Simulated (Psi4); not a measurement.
# SO2 (SMILES O=S=O) at wB97M-V/cc-pVDZ (sweep point 1)

Aim: the energy change on altering one bond length of SO2 at wB97M-V/cc-pVDZ (sweep point 1), from 2 runs. The job is set up through a Python script.

The calculation is run with Psi4 1.11.

**Experimental background.**

In its ground state SO$_2$ is a bent molecule with two equivalent, short S–O bonds of multiple-bond character, whose motions are a symmetric stretch $\nu_1$, a bend $\nu_2$ and an antisymmetric stretch $\nu_3$.

For the ground state, FTIR absorption of 1000 µL/L SO$_2$ in SF$_6$ at about atmospheric pressure has its characteristic peak at $1360$ cm$^{-1}$ [2]. The source calls this the symmetrical stretch [2], but the position is that of $\nu_3$; $\nu_1$ lies well below it. The monomer in its stable site in solid argon at 10 K has $\nu_3$ at $1355.0$ cm$^{-1}$ [3], and the small difference may come from the matrix.

Most of the values here are for the excited $\tilde{C}\,^1B_2$ state. Its 0–0 origin, from rotationally resolved UV spectra of earlier work, is $42573.450 \pm 0.004$ cm$^{-1}$ (uncertainties for this state are $2\sigma$) [1]. This origin includes the change in zero-point energy, which puts it roughly 700 cm$^{-1}$ below the difference between the potential minima. The same earlier work gives $\nu_2 = 377.483 \pm 0.004$ cm$^{-1}$, and a Coriolis-deperturbed fit based on earlier data gives $\nu_1 = 960.047 \pm 0.019$ cm$^{-1}$ [1].

IR-UV double resonance fluorescence in a supersonic jet places the $\nu_3$ fundamental at $212.576 \pm 0.006$ cm$^{-1}$ and the deperturbed levels $(0,0,3)$ and $(0,0,5)$ at $890.943 \pm 0.011$ and $1595.795 \pm 0.013$ cm$^{-1}$ [1]. The step from one to three quanta is thus 678 cm$^{-1}$, more than three times the fundamental, so no harmonic ladder describes this mode. Combination levels include $(0,1,1)$ at $582.196 \pm 0.010$ cm$^{-1}$, also deperturbed, and $(1,0,1)$ at $1261.311 \pm 0.007$ cm$^{-1}$ [1].

The effective rotational constants of the $\tilde{C}$ zero-point level, again from earlier work, are $A = 1.15050 \pm 0.00009$, $B = 0.34751 \pm 0.00005$ and $C = 0.26537 \pm 0.00004$ cm$^{-1}$ [1]. With one quantum of $\nu_3$ they become $1.1474 \pm 0.0016$, $0.3444 \pm 0.0005$ and $0.2614 \pm 0.0004$ cm$^{-1}$ [1].

In the absorption band between 190 and 220 nm, trace SO$_2$ in SF$_6$ has a peak at $205.79$ nm, located from the common zero of first-derivative spectra taken with an excimer lamp [4]. It is a single vibronic feature and not a vertical excitation energy.

Double ionisation of an effusive jet by $40.81$ eV photons, followed by electron and ion coincidences, yields O$_2^+$ + S$^+$ with an onset at about $35.3$ eV and peak intensity at about $36.2$ eV [5]. The channel arises from dication states in the region of $^3B_1$, $^1B_1$ and $^1B_2$, and its onset is well above the thermodynamic threshold for ground-state products [5].

Sources

[1] "Observation of b$_2$ symmetry vibrational levels of the SO$_2$ $\tilde{\mbox{C}}$ $^1$B$_2$ state: Vibrational level staggering, Coriolis interactions, and rotation-vibration constants" (2016, arXiv:1604.06817)
[2] "Electrochemical and Infrared Absorption Spectroscopy Detection of SF6 Decomposition Products" (2017, doi:10.3390/s17112627)
[3] "Structure and IR Spectroscopic Properties of HNCO Complexes with SO2 Isolated in Solid Argon" (2021, doi:10.3390/molecules26216441)
[4] "Application of Excimer Lamp in Quantitative Detection of SF6 Decomposition Component SO2" (2021, doi:10.3390/s21248165)
[5] "Abiotic molecular oxygen production -- ionic pathway from sulphur dioxide" (2021, arXiv:2108.12672)

The runs below aren't set against these values.

### Step 1. The system as given

SO2 has 3 atoms, charge 0, and is taken as a singlet. SMILES: `O=S=O`. The coordinates come from a GFN2-xTB relaxation.

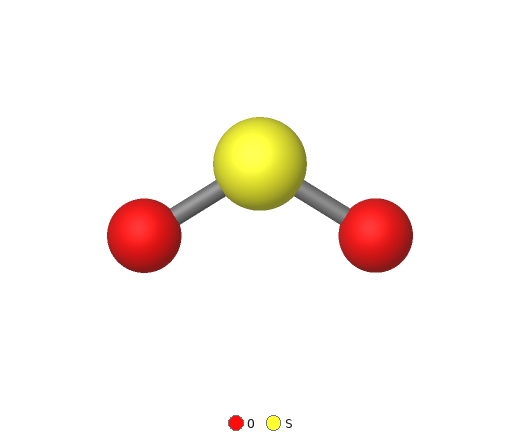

The structure, seen from a chosen angle (oxygen red, sulfur yellow).

### Step 2. The energy at wB97M-V/cc-pVDZ (sweep point 1)

File run.py:

```python
import psi4

psi4.set_memory(1600000000)
psi4.set_num_threads(1)
psi4.set_output_file('o2s.out', False)

mol = psi4.geometry("""
0 1
O     -0.970250     0.629650    -0.459050
S      0.280030     0.371410     0.194090
O      0.690220    -1.001060     0.264960
symmetry c1
""")

psi4.set_options({
    'basis': 'cc-pVDZ',
    'puream': True,
    'scf_type': 'pk',
    'dft_radial_points': 99,
    'dft_spherical_points': 590,
})

energy_value = psi4.energy("wb97m-v")
print(f'wb97m-v energy: {energy_value:.10f} Eh')
for k, v in sorted(psi4.core.scalar_variables().items()):
    print(f'{k:45s} {v:18.10f}')
```

Launch:

```sh
$ python run.py
```

o2s.out:

```text
[...]
  Running in c1 symmetry.
[...]
  Nuclear repulsion =  108.356578885425023
[...]
  Multiplicity = 1
[...]
  Nalpha       = 16
  Nbeta        = 16
[...]
    Number of basis functions: 46
[...]
   @RKS iter   1:  -548.34886652847217    4.22463e-02   1.47050e-02 ADIIS/DIIS
[...]
   @RKS iter   9:  -548.53200966904092   -3.34501e-09   2.27506e-07 DIIS
[...]
    Orbital Energies [Eh]
    ---------------------
    Doubly Occupied:
       1A    -89.390520     2A    -19.388678     3A    -19.388651
       4A     -8.296393     5A     -6.205559     6A     -6.204787
       7A     -6.199621     8A     -1.276855     9A     -1.174769
      10A     -0.747102    11A     -0.599304    12A     -0.598594
      13A     -0.588932    14A     -0.455477    15A     -0.444103
      16A     -0.419710
[...]
  @RKS Final Energy:  -548.53200966904092
   => Energetics <=
    Nuclear Repulsion Energy =            108.3565788854250229
    One-Electron Energy =                -970.7220863554799735
    Two-Electron Energy =                 346.1054101034765154
    DFT Exchange-Correlation Energy =     -32.4047020061347055
    Empirical Dispersion Energy =           0.0000000000000000
    VV10 Nonlocal Energy =                  0.1327897036722170
    Total Energy =                       -548.5320096690409173
[...]
 Multipole Moments:
 ------------------------------------------------------------------------------------
     Multipole            Electronic (a.u.)      Nuclear  (a.u.)        Total (a.u.)
 ------------------------------------------------------------------------------------
 L = 1.  Multiply by 2.5417464519 to convert [e a0] to [Debye]
 Dipole X            :          0.5129079            0.0042658            0.5171737
 Dipole Y            :          0.5653320            0.0046990            0.5700310
 Dipole Z            :         -0.0000000            0.0000000           -0.0000000
 Magnitude           :                                                    0.7696778
[...]
```

Standard output:

```text
wb97m-v energy: -548.5320096690 Eh
CURRENT ENERGY                                   -548.5320096690
CURRENT REFERENCE ENERGY                         -548.5320096690
DD SOLVATION ENERGY                                 0.0000000000
DFT FUNCTIONAL TOTAL ENERGY                      -548.5320096690
DFT TOTAL ENERGY                                 -548.5320096690
DFT VV10 ENERGY                                     0.1327897037
DFT XC ENERGY                                     -32.4047020061
GRID ELECTRONS ALPHA                               16.0000000781
GRID ELECTRONS BETA                                16.0000000781
GRID ELECTRONS TOTAL                               32.0000001561
NUCLEAR REPULSION ENERGY                          108.3565788854
ONE-ELECTRON ENERGY                              -970.7220863555
PCM POLARIZATION ENERGY                             0.0000000000
PE ENERGY                                           0.0000000000
SCF ITERATION ENERGY                             -548.5320096690
SCF ITERATIONS                                      9.0000000000
SCF TOTAL ENERGY                                 -548.5320096690
TWO-ELECTRON ENERGY                               346.1054101035
XC GRID RADIAL POINTS                              99.0000000000
XC GRID SPHERICAL POINTS                          590.0000000000
XC GRID TOTAL POINTS                           163977.0000000000
```

Run time: 22 s. Hardware: 1 thread of Intel Xeon Platinum 8375C at 2.90GHz (Ice Lake), shared host; peak memory 0.83 GiB.

### Step 3. The distorted shape

File job.py:

```python
import psi4

psi4.set_memory('1600 MB')
psi4.set_num_threads(1)
psi4.core.set_output_file('psi4.out', False)

molecule = psi4.geometry("""
0 1
O     -1.298409     1.727651    -0.515747
S     -0.048129     1.469411     0.137393
O      0.690220    -1.001060     0.264960
symmetry c1
""")

psi4.set_options({
    'basis': 'cc-pVDZ',
    'puream': True,
    'scf_type': 'pk',
    'dft_radial_points': 99,
    'dft_spherical_points': 590,
})

E = psi4.energy("wb97m-v", molecule=molecule)
print(f'wb97m-v energy: {E:.10f} Eh')
```

Launch:

```sh
$ python job.py
```

psi4.out:

```text
[...]
  Running in c1 symmetry.
[...]
  Nuclear repulsion =   83.243426766693247
[...]
  Multiplicity = 1
[...]
  Nalpha       = 16
  Nbeta        = 16
[...]
    Number of basis functions: 46
[...]
   @RKS iter   1:  -547.38459846713477    8.79968e-02   2.39895e-02 DIIS/ADIIS
[...]
   @RKS iter  19:  -548.26028557927009   -9.41282e-09   5.45152e-07 DIIS
[...]
    Orbital Energies [Eh]
    ---------------------
    Doubly Occupied:
       1A    -89.396867     2A    -19.454891     3A    -19.392079
       4A     -8.304779     5A     -6.213558     6A     -6.211265
       7A     -6.209587     8A     -1.279725     9A     -0.984984
      10A     -0.816673    11A     -0.593370    12A     -0.590525
      13A     -0.590210    14A     -0.378241    15A     -0.366755
      16A     -0.331911
[...]
  @RKS Final Energy:  -548.26028557927009
   => Energetics <=
    Nuclear Repulsion Energy =             83.2434267666932470
    One-Electron Energy =                -920.6281364023367360
    Two-Electron Energy =                 321.1399948898591674
    DFT Exchange-Correlation Energy =     -32.1501658316851646
    Empirical Dispersion Energy =           0.0000000000000000
    VV10 Nonlocal Energy =                  0.1345949981994400
    Total Energy =                       -548.2602855792700893
[...]
 Multipole Moments:
 ------------------------------------------------------------------------------------
     Multipole            Electronic (a.u.)      Nuclear  (a.u.)        Total (a.u.)
 ------------------------------------------------------------------------------------
 L = 1.  Multiply by 2.5417464519 to convert [e a0] to [Debye]
 Dipole X            :          0.1437696            0.0029426            0.1467122
 Dipole Y            :          1.3126371            0.0093295            1.3219666
 Dipole Z            :          0.0000000           -0.0000000            0.0000000
 Magnitude           :                                                    1.3300827
[...]
```

The script printed:

```text
wb97m-v energy: -548.2602855793 Eh
```

Wall time 38 s (1 thread of Intel Xeon Platinum 8375C at 2.90GHz (Ice Lake), shared host); peak memory 0.77 GiB.

### Step 4. What came out

At wB97M-V/cc-pVDZ (sweep point 1):

```
                                                         quantity          value
                                        first shape: total energy  -548.53201 Eh
                                       first shape: dipole moment         1.96 D
                                         first shape: HOMO energy      -11.42 eV
                                         first shape: LUMO energy       -0.63 eV
                                       first shape: HOMO–LUMO gap       10.79 eV
                                    distorted shape: total energy  -548.26029 Eh
                                   distorted shape: dipole moment         3.38 D
                                     distorted shape: HOMO energy       -9.03 eV
                                     distorted shape: LUMO energy       -3.55 eV
                                   distorted shape: HOMO–LUMO gap        5.48 eV
energy change with the S2–O3 bond stretched from 1.434 to 2.582 Å       7.394 eV
```

In words: With the S2–O3 bond stretched from 1.434 to 2.582 Å the energy rises by 7.39 eV (171 kcal/mol). The first shape isn't relaxed at this level, so the change isn't measured from a minimum. A restricted reference can't describe the breaking bond well at this length.
